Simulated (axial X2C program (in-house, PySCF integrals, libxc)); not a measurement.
# All-electron X2C curves of IF

Aim: find the lowest determinant of IF, scan the bond at several levels and fit the constants, once spin-free and once with spin–orbit coupling.

The runs use an in-house X2C program for linear molecules on PySCF integrals; all-electron X2C, I dyall-v3z, F dyall-v3z.

All values are calculated.

**What was measured.**

From Huber and Herzberg, Constants of Diatomic Molecules, 1979, for the gas: bond length Re 1.90976 Å; harmonic wavenumber ωe 610.24 cm⁻¹.

The results are compared with them further down.

**1. The job**

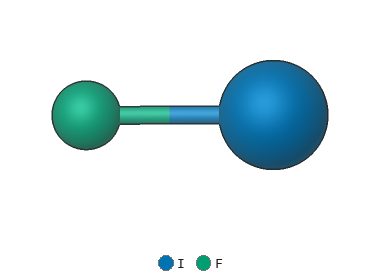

The two atoms at 1.970 Å (iodine blue, fluorine teal).

task.json

```json
{
 "zs": [
  53,
  9
 ],
 "q": 0,
 "bas": [
  "dyall-v3z",
  "dyall-v3z"
 ],
 "levels": [
  "PBE0",
  "HF",
  "TPSS",
  "B97-3"
 ],
 "cc": false,
 "r0": 1.97,
 "npts": 10,
 "nst": 2,
 "ntry": 6
}
```

Keys: zs atomic numbers; q charge; bas basis sets; levels methods (HF also brings MP2); cc coupled cluster on or off; r0 starting distance in Å; npts points asked for on the curve; nst determinants followed; ntry starts of the search.

Command:

```bash
$ python so2c.py task.json out
```

Spin-free means the one-electron spin-free X2C Hamiltonian; two-component (2c) means X2C with spin–orbit coupling and atomic mean-field two-electron Coulomb and Gaunt terms. Basis: I dyall-v3z contracted to [11s12p8d1f], F dyall-v3z contracted to [6s5p2d1f]; Gaussian nuclei, density fitting. Masses: I 126.904 u, F 18.998 u.

Notation: σ, π±, δ± give the projection m of an orbital's angular momentum (0, ±1, ±2), α and β its spin, Λ and M_S the sums; ω is the projection of a spinor's total angular momentum and Ω the sum. Logs are in hartree.

The results follow Hamiltonian by Hamiltonian and level by level.

**2. Which state to follow**

Determinants are compared with PBE0 at 1.970 Å.

Spin-free determinants:

```tsv
ΔE (eV)	state	open shells
0.00	M_S = 0, Λ = 0	closed shell
1.84	M_S = 1, Λ = 1	beyond closed shells: σα, π+α, π+β, π-α
2.14	M_S = 0, Λ = 1	beyond closed shells: σβ, π+α, π+β, π-α
4.74	M_S = 1, Λ = 0	beyond closed shells: π+α, π-α
5.56	M_S = 0, Λ = 0	beyond closed shells: π+β, π-α
5.56	M_S = 0, Λ = 2	beyond closed shells: π+α, π+β
```

Two-component determinants:

```csv
ΔE (eV),state,open shells
0.00,Ω = 0,closed shell
1.62,Ω = 2,"excess of +ω over −ω: ω = 1/2, ω = 3/2"
1.91,Ω = 1,"excess of +ω over −ω: ω = -1/2, ω = 3/2"
2.53,Ω = 1,excess of +ω over −ω: 2 × ω = 1/2
5.09,Ω = 0,closed shell
```

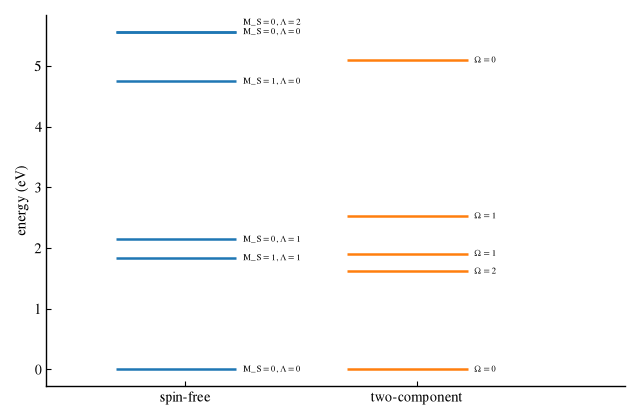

The determinants found, each set from its own lowest.

**3. PBE0, spin-free**

State followed: M_S = 0, Λ = 0 (closed shell). The scan is laid around 1.931 Å, a first estimate of the minimum, and this SCF restarts from the orbitals of the search.

Output at 1.931 Å:

```text
spin-free X2C-1e  PBE0
basis functions 132  fitting functions 758  grid points 5078
iter        total energy     max residual
   1      -7215.092798700     9.05e-01
   2      -7215.195479564     5.44e-03
   3      -7215.195245743     8.32e-03
   4      -7215.195686294     1.17e-03
   5      -7215.195711003     2.75e-04
   6      -7215.195712418     5.75e-05
   7      -7215.195712483     6.73e-06
   8      -7215.195712484     2.17e-06
converged
one-electron -10152.76439011  Coulomb 3000.13789709  exact exchange -47.58814575  xc functional -145.69962867  nuclear repulsion 130.71855495
```

Along the bond, energies from the lowest point:

```tsv
R (Å)	E (eV)	μ (D)	HOMO (eV)	LUMO (eV)	iterations
1.680	1.0515	-0.80	-7.58	-2.11	9
1.757	0.4098	-1.20	-7.76	-2.58	9
1.815	0.1473	-1.48	-7.90	-2.95	9
1.873	0.0219	-1.75	-8.02	-3.31	9
1.931	0.0000	-2.00	-8.14	-3.67	8
1.999	0.0701	-2.28	-8.27	-4.07	8
2.066	0.2134	-2.53	-8.39	-4.44	8
2.153	0.4678	-2.83	-8.53	-4.89	8
2.259	0.8392	-3.16	-8.69	-5.39	7
2.414	1.4199	-3.58	-8.87	-6.00	8
```

Dipoles are positive if F is the positive end.

Outer orbitals at the reference distance:

```
symmetry  occupied  ε (eV)           atomic character
      σα       yes  -33.02    86% F s, 5% I p, 4% I s
      σα       yes  -20.05   80% I s, 15% F p, 4% F s
      σα       yes  -13.31   64% F p, 24% I p, 9% I s
     π+α       yes  -12.46           88% F p, 10% I p
     π-α       yes  -12.46           88% F p, 10% I p
     π-α       yes   -8.14           89% I p, 10% F p
     π+α       yes   -8.14           89% I p, 10% F p
      σα        no   -3.67  65% I p, 18% F p, 10% I d
      σα        no    2.86    91% I s, 4% I p, 2% I d
     π+α        no    4.14            96% I p, 3% I d
     π-α        no    4.14            96% I p, 3% I d
```

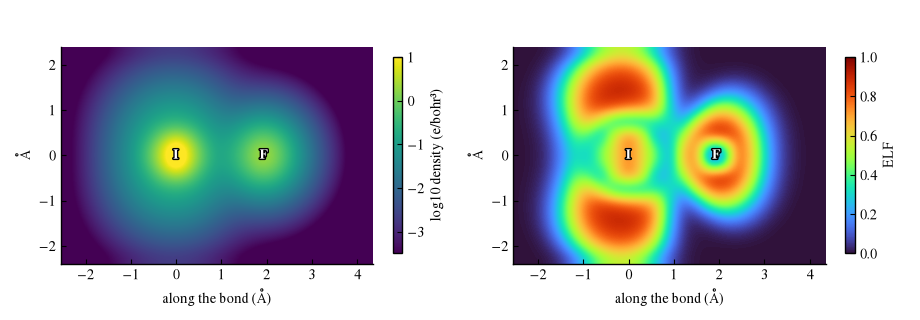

PBE0 fields in a plane through the axis, from a grid of 0.3 Å; I lies at z = 0 and F at z = 1.931 Å; the ELF is damped to zero where the density is low.

Re = 1.916 Å, ωe = 636 cm⁻¹, ωexe = 2.7 cm⁻¹, Be = 0.2778 cm⁻¹, De = 2.83 eV, μ = -1.94 D.

**4. HF, spin-free**

The SCF at the reference distance of 1.931 Å:

```text
spin-free X2C-1e  HF
basis functions 132  fitting functions 758  grid points 5078
iter        total energy     max residual
   1      -7212.260521060     2.63e-01
   2      -7212.285945895     7.04e-03
   3      -7212.286638964     3.73e-03
   4      -7212.286839554     1.26e-03
   5      -7212.286863058     3.13e-04
   6      -7212.286865439     2.10e-04
   7      -7212.286866168     6.79e-05
   8      -7212.286866350     1.67e-05
   9      -7212.286866361     1.02e-06
  10      -7212.286866361     1.66e-07
converged
one-electron -10151.30615667  Coulomb 2998.74876013  exact exchange -190.44802477  xc functional 0.00000000  nuclear repulsion 130.71855495
```

Re = 1.880 Å, ωe = 698 cm⁻¹, ωexe = 2.56 cm⁻¹, Be = 0.2885 cm⁻¹, De = 0.757 eV, μ = -2.17 D.

**5. TPSS, spin-free**

Output at 1.931 Å:

```text
spin-free X2C-1e  TPSS
basis functions 132  fitting functions 758  grid points 5078
iter        total energy     max residual
   1      -7215.339919738     1.69e-01
   2      -7215.341675581     4.97e-03
   3      -7215.340360742     1.23e-02
   4      -7215.341685951     5.52e-03
   5      -7215.341990687     4.84e-04
   6      -7215.341994100     7.96e-05
   7      -7215.341994193     2.50e-05
   8      -7215.341994199     4.44e-06
   9      -7215.341994200     1.73e-07
converged
one-electron -10152.20705347  Coulomb 2999.55547197  exact exchange 0.00000000  xc functional -193.40896765  nuclear repulsion 130.71855495
```

Re = 1.941 Å, ωe = 602 cm⁻¹, ωexe = 2.76 cm⁻¹, Be = 0.2706 cm⁻¹, De = 3.13 eV, μ = -1.86 D.

**6. B97-3, spin-free**

Output at 1.931 Å:

```text
spin-free X2C-1e  B97-3
basis functions 132  fitting functions 758  grid points 5078
iter        total energy     max residual
   1      -7215.213100352     5.54e-02
   2      -7215.213390298     3.77e-03
   3      -7215.213114992     6.93e-03
   4      -7215.213510659     5.54e-04
   5      -7215.213514668     7.02e-05
   6      -7215.213514718     1.21e-05
   7      -7215.213514721     2.03e-06
   8      -7215.213514721     1.15e-06
converged
one-electron -10152.86482241  Coulomb 3000.24791593  exact exchange -51.26258930  xc functional -142.05257389  nuclear repulsion 130.71855495
```

Re = 1.923 Å, ωe = 627 cm⁻¹, ωexe = 2.77 cm⁻¹, Be = 0.2759 cm⁻¹, De = 2.81 eV, μ = -2.02 D.

**7. Correlated methods, spin-free**

Correlated methods: 14 electrons correlated (frozen shells, counted by type: I 4 s, 3 p, 2 d; F 1 s), 152 virtual spinors in MP2.

MP2: Re = 1.924 Å, ωe = 628 cm⁻¹, Be = 0.2756 cm⁻¹, De = 3.00 eV.

**8. A higher determinant, spin-free**

State: M_S = 1, Λ = 1 (beyond closed shells: σα, π+α, π+β, π-α).

Output at the reference distance:

```text
spin-free X2C-1e  PBE0
basis functions 132  fitting functions 758  grid points 5078
iter        total energy     max residual
   1      -7215.010177220     9.06e-01
   2      -7215.122275660     6.48e-03
   3      -7215.121939145     1.01e-02
   4      -7215.122515393     2.15e-03
   5      -7215.122554760     3.12e-04
   6      -7215.122556255     9.55e-05
   7      -7215.122556375     3.10e-05
   8      -7215.122556392     6.89e-06
   9      -7215.122556393     2.08e-06
converged
one-electron -10152.44864332  Coulomb 2999.91089549  exact exchange -47.59242708  xc functional -145.71093644  nuclear repulsion 130.71855495
```

```tsv
R (Å)	E above the lowest PBE0 point (eV)
1.680	4.048
1.757	3.107
1.815	2.610
1.873	2.247
1.931	1.991
1.999	1.796
2.066	1.687
2.153	1.639
2.259	1.676
```

No constants are quoted: too few points lie around the minimum for a second fit to confirm the first.

**9. The spin-free curves together**

Energy (eV) of the followed determinant, spin-free, from each level's lowest point:

```tsv
R (Å)	PBE0	HF	MP2	TPSS	B97-3
1.680	1.052	0.849	1.116	1.214	1.098
1.757	0.410	0.278	0.450	0.519	0.441
1.815	0.147	0.070	0.172	0.218	0.167
1.873	0.022	0.000	0.033	0.057	0.032
1.931	0.000	0.034	0.000	0.000	0.000
1.999	0.070	0.170	0.058	0.031	0.059
2.066	0.213	0.378	0.191	0.138	0.192
2.153	0.468	0.716	0.433	0.347	0.433
2.259	0.839	1.188	0.789	0.667	0.790
2.414	1.420	1.913	1.346	1.177	1.351
```

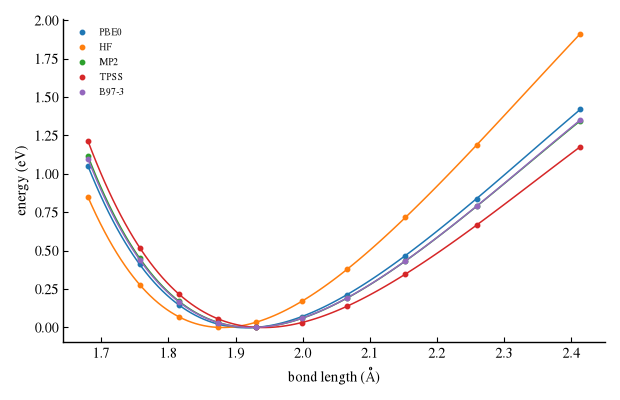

Curves of the followed state, spin-free, each from its own lowest point.

**10. PBE0, 2c**

State followed: Ω = 0 (closed shell). The scan is laid around 1.931 Å, a first estimate of the minimum, and this SCF restarts from the orbitals of the search.

The SCF at the reference distance of 1.931 Å:

```text
two-component X2C + atomic mean field  PBE0
basis functions 132  fitting functions 758  grid points 5078
iter        total energy     max residual
   1      -7212.112383416     9.09e-01
   2      -7212.215730533     5.42e-03
   3      -7212.215508616     8.29e-03
   4      -7212.215937456     1.17e-03
   5      -7212.215962024     2.77e-04
   6      -7212.215963602     5.96e-05
   7      -7212.215963703     1.50e-05
   8      -7212.215963714     5.87e-06
   9      -7212.215963716     1.77e-06
converged
one-electron -10143.97200818  Coulomb 2998.55320361  exact exchange -47.56052326  xc functional -145.62074643  nuclear repulsion 130.71855495  atomic mean-field constant -4.33444440
```

Along the bond, energies from the lowest point:

```tsv
R (Å)	E (eV)	μ (D)	HOMO (eV)	LUMO (eV)	iterations
1.680	1.1020	-0.83	-7.26	-2.08	10
1.757	0.4461	-1.24	-7.44	-2.54	10
1.815	0.1722	-1.53	-7.57	-2.90	10
1.873	0.0348	-1.81	-7.70	-3.25	10
1.931	0.0000	-2.07	-7.82	-3.59	9
1.999	0.0540	-2.36	-7.95	-3.98	10
2.066	0.1798	-2.64	-8.07	-4.34	10
2.153	0.4096	-2.97	-8.22	-4.76	10
2.259	0.7477	-3.34	-8.38	-5.22	10
2.414	1.2746	-3.84	-8.58	-5.77	11
```

Dipoles are positive if F is the positive end.

Outer spinors at the reference distance:

```tsv
ω	occupied	ε (eV)	atomic character	λ mixture
1/2	yes	-32.93	86% F s, 5% I p, 4% I s	100% σ
1/2	yes	-20.02	80% I s, 15% F p, 4% F s	100% σ
1/2	yes	-13.29	63% F p, 25% I p, 9% I s	98% σ, 2% π
1/2	yes	-12.41	86% F p, 11% I p	98% π, 2% σ
3/2	yes	-12.33	89% F p, 9% I p	100% π
1/2	yes	-8.50	86% I p, 13% F p	98% π, 2% σ
3/2	yes	-7.82	90% I p, 9% F p	100% π
1/2	no	-3.59	66% I p, 18% F p, 10% I d	98% σ, 2% π
1/2	no	2.85	91% I s, 5% I p, 2% I d	100% σ
1/2	no	3.98	95% I p, 2% I d	90% π, 10% σ
3/2	no	4.24	96% I p, 3% I d	100% π
```

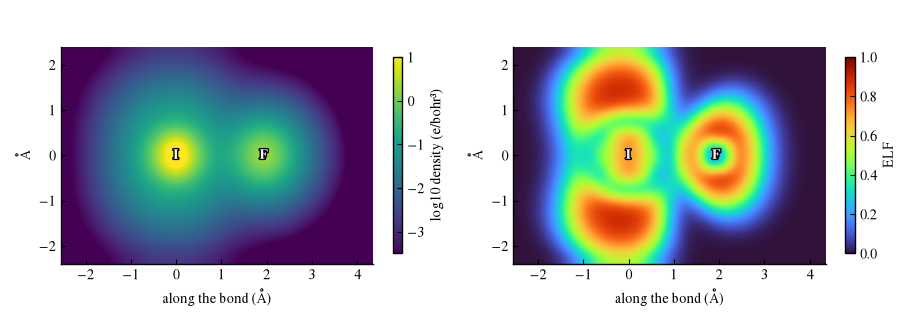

PBE0 fields in a plane through the axis, from a grid of 0.3 Å; I lies at z = 0 and F at z = 1.931 Å; the ELF is damped to zero where the density is low.

Re = 1.926 Å, ωe = 617 cm⁻¹, ωexe = 2.9 cm⁻¹, Be = 0.2751 cm⁻¹, De = 2.64 eV, μ = -2.05 D.

**11. HF, 2c**

The SCF at the reference distance of 1.931 Å:

```text
two-component X2C + atomic mean field  HF
basis functions 132  fitting functions 758  grid points 5078
iter        total energy     max residual
   1      -7209.276787078     2.63e-01
   2      -7209.302181034     7.01e-03
   3      -7209.302888644     3.81e-03
   4      -7209.303097751     1.26e-03
   5      -7209.303126106     3.17e-04
   6      -7209.303130750     2.29e-04
   7      -7209.303132778     1.61e-04
   8      -7209.303133836     8.54e-05
   9      -7209.303134139     3.65e-05
  10      -7209.303134213     5.53e-06
  11      -7209.303134215     3.47e-07
converged
one-electron -10142.50634472  Coulomb 2997.15641141  exact exchange -190.33731146  xc functional 0.00000000  nuclear repulsion 130.71855495  atomic mean-field constant -4.33444440
```

Re = 1.888 Å, ωe = 682 cm⁻¹, ωexe = 2.72 cm⁻¹, Be = 0.2863 cm⁻¹, De = 0.507 eV, μ = -2.28 D.

**12. TPSS, 2c**

The SCF at the reference distance of 1.931 Å:

```text
two-component X2C + atomic mean field  TPSS
basis functions 132  fitting functions 758  grid points 5078
iter        total energy     max residual
   1      -7212.356873837     1.69e-01
   2      -7212.358611160     5.02e-03
   3      -7212.357018519     1.36e-02
   4      -7212.358694412     5.30e-03
   5      -7212.358970299     4.87e-04
   6      -7212.358973883     8.08e-05
   7      -7212.358973977     2.44e-05
   8      -7212.358973984     4.31e-06
   9      -7212.358973984     1.50e-07
converged
one-electron -10143.40878362  Coulomb 2997.96466755  exact exchange 0.00000000  xc functional -193.29896847  nuclear repulsion 130.71855495  atomic mean-field constant -4.33444440
```

Re = 1.951 Å, ωe = 583 cm⁻¹, ωexe = 2.95 cm⁻¹, Be = 0.2679 cm⁻¹, De = 2.98 eV, μ = -1.96 D.

**13. B97-3, 2c**

The SCF at the reference distance of 1.931 Å:

```text
two-component X2C + atomic mean field  B97-3
basis functions 132  fitting functions 758  grid points 5078
iter        total energy     max residual
   1      -7212.233564142     5.56e-02
   2      -7212.233854146     3.77e-03
   3      -7212.233582859     6.94e-03
   4      -7212.233972615     5.59e-04
   5      -7212.233976648     7.05e-05
   6      -7212.233976713     1.23e-05
   7      -7212.233976718     5.16e-06
   8      -7212.233976720     2.27e-06
converged
one-electron -10144.07130488  Coulomb 2998.66196578  exact exchange -51.23279823  xc functional -141.97594995  nuclear repulsion 130.71855495  atomic mean-field constant -4.33444440
```

Re = 1.933 Å, ωe = 608 cm⁻¹, ωexe = 2.97 cm⁻¹, Be = 0.2731 cm⁻¹, De = 2.61 eV, μ = -2.13 D.

**14. MP2, 2c**

Correlated methods: 14 electrons correlated (frozen shells, counted by type: I 4 s, 3 p, 2 d; F 1 s), 152 virtual spinors in MP2.

MP2: Re = 1.932 Å, ωe = 613 cm⁻¹, Be = 0.2732 cm⁻¹, De = 2.78 eV.

**15. A higher determinant, 2c**

State: Ω = 2 (excess of +ω over −ω: ω = 1/2, ω = 3/2).

Output at the reference distance:

```text
two-component X2C + atomic mean field  PBE0
basis functions 132  fitting functions 758  grid points 5078
iter        total energy     max residual
   1      -7212.038685125     9.10e-01
   2      -7212.150935348     6.44e-03
   3      -7212.150641542     9.95e-03
   4      -7212.151174225     1.98e-03
   5      -7212.151209526     3.12e-04
   6      -7212.151211099     9.52e-05
   7      -7212.151211217     3.03e-05
   8      -7212.151211235     7.03e-06
   9      -7212.151211236     2.12e-06
converged
one-electron -10143.72196611  Coulomb 2998.38642786  exact exchange -47.56588455  xc functional -145.63389900  nuclear repulsion 130.71855495  atomic mean-field constant -4.33444440
```

```tsv
R (Å)	E above the lowest PBE0 point (eV)
1.680	3.831
1.757	2.885
1.815	2.385
1.873	2.020
1.931	1.762
1.999	1.565
2.066	1.453
2.153	1.403
2.259	1.435
```

No constants are quoted: too few points lie around the minimum for a second fit to confirm the first.

**16. The 2c curves together**

Energy (eV) of the followed determinant, 2c, from each level's lowest point:

```tsv
R (Å)	PBE0	HF	MP2	TPSS	B97-3
1.680	1.102	0.885	1.160	1.260	1.148
1.757	0.446	0.300	0.481	0.552	0.476
1.815	0.172	0.081	0.193	0.241	0.192
1.873	0.035	0.000	0.044	0.068	0.044
1.931	0.000	0.022	0.000	0.000	0.000
1.999	0.054	0.142	0.045	0.017	0.043
2.066	0.180	0.333	0.163	0.108	0.159
2.153	0.410	0.647	0.386	0.296	0.377
2.259	0.748	1.086	0.718	0.586	0.701
2.414	1.275	1.753	1.242	1.049	1.211
```

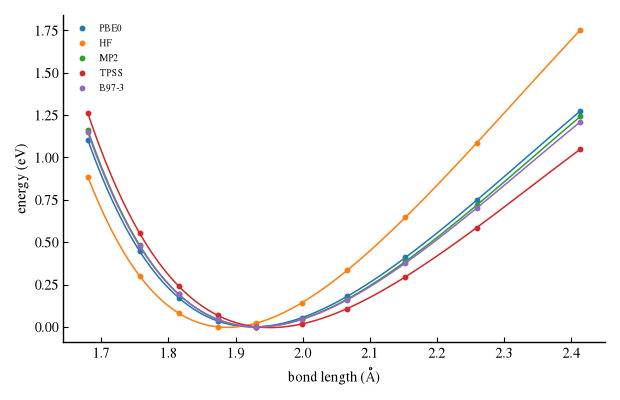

Curves of the followed state, 2c, each from its own lowest point.

Time for the job: 68 s (1 thread of Arm Neoverse N1, shared host); peak memory 0.29 GiB.

**17. What came out**

Lowest determinant that the search found at its distance, spin-free: M_S = 0, Λ = 0 (closed shell).

Lowest determinant that the search found at its distance, 2c: Ω = 0 (closed shell).

```json
{"Hamiltonian": "spin-free", "level": "PBE0", "Re (Å)": "1.916", "ωe (cm⁻¹)": "636", "De (eV)": "2.83", "μ (D)": "-1.94"}
{"Hamiltonian": "spin-free", "level": "HF", "Re (Å)": "1.880", "ωe (cm⁻¹)": "698", "De (eV)": "0.757", "μ (D)": "-2.17"}
{"Hamiltonian": "spin-free", "level": "MP2", "Re (Å)": "1.924", "ωe (cm⁻¹)": "628", "De (eV)": "3.00", "μ (D)": "n/a"}
{"Hamiltonian": "spin-free", "level": "TPSS", "Re (Å)": "1.941", "ωe (cm⁻¹)": "602", "De (eV)": "3.13", "μ (D)": "-1.86"}
{"Hamiltonian": "spin-free", "level": "B97-3", "Re (Å)": "1.923", "ωe (cm⁻¹)": "627", "De (eV)": "2.81", "μ (D)": "-2.02"}
{"Hamiltonian": "2c", "level": "PBE0", "Re (Å)": "1.926", "ωe (cm⁻¹)": "617", "De (eV)": "2.64", "μ (D)": "-2.05"}
{"Hamiltonian": "2c", "level": "HF", "Re (Å)": "1.888", "ωe (cm⁻¹)": "682", "De (eV)": "0.507", "μ (D)": "-2.28"}
{"Hamiltonian": "2c", "level": "MP2", "Re (Å)": "1.932", "ωe (cm⁻¹)": "613", "De (eV)": "2.78", "μ (D)": "n/a"}
{"Hamiltonian": "2c", "level": "TPSS", "Re (Å)": "1.951", "ωe (cm⁻¹)": "583", "De (eV)": "2.98", "μ (D)": "-1.96"}
{"Hamiltonian": "2c", "level": "B97-3", "Re (Å)": "1.933", "ωe (cm⁻¹)": "608", "De (eV)": "2.61", "μ (D)": "-2.13"}
```

Dipoles are positive if F is the positive end.

Measured (Huber and Herzberg, Constants of Diatomic Molecules, 1979): Re = 1.909759 Å, ωe = 610.24 cm⁻¹.

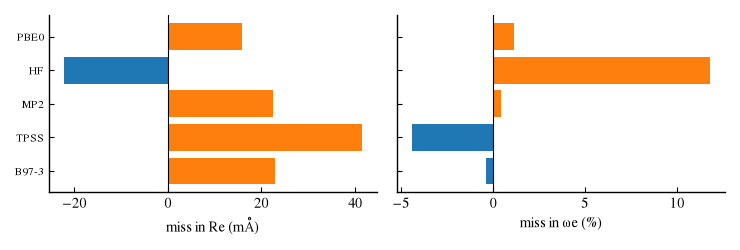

How far each level lies from the measured constants (2c results).

Time per point (s) on 1 thread of Arm Neoverse N1, shared host (2c runs); the times are rough: PBE0 0.47, HF 0.29, MP2 0.41, TPSS 0.53, B97-3 0.48.

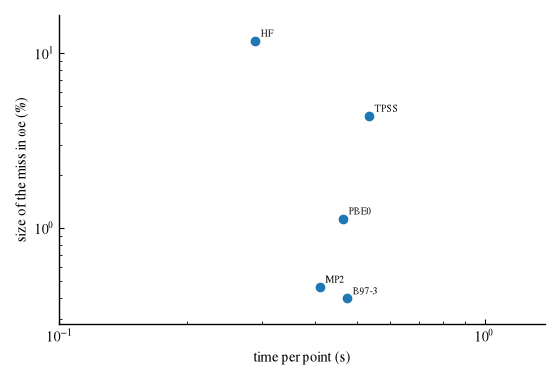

What each level's time buys in the wavenumber.

What this shows: Judged by the measured constants: best bond length PBE0 (+16 mÅ), worst TPSS (+41 mÅ); best wavenumber B97-3 (-0.4 %), worst HF (+11.8 %). Hartree–Fock falls on the short and stiff side, its usual fault. At MP2, going from spin-free to two-component changes Re by +8 mÅ, ωe by -2.4 %; the spin-free picture holds up (part of it comes from the scalar share of the two-electron terms). It costs about 1.5 times the time. De moves by -0.22 eV; both De rest on single-determinant atoms, which can miss part of an open shell's spin–orbit lowering.

De refers to I + F, each in the lowest determinant found, which need not be this curve's own limit. Each curve is one determinant whose occupation by symmetry is held fixed; it was picked as the lowest of a PBE0 search that is not exhaustive. The closed shell is kept restricted; where the fragments are open shells, the energy then runs too high at long range. Dissociation energies refer to the lowest single-determinant-based atoms at the same level and basis. The meta-GGAs lack a current-density term, which matters for open shells with orbital currents, atoms included.
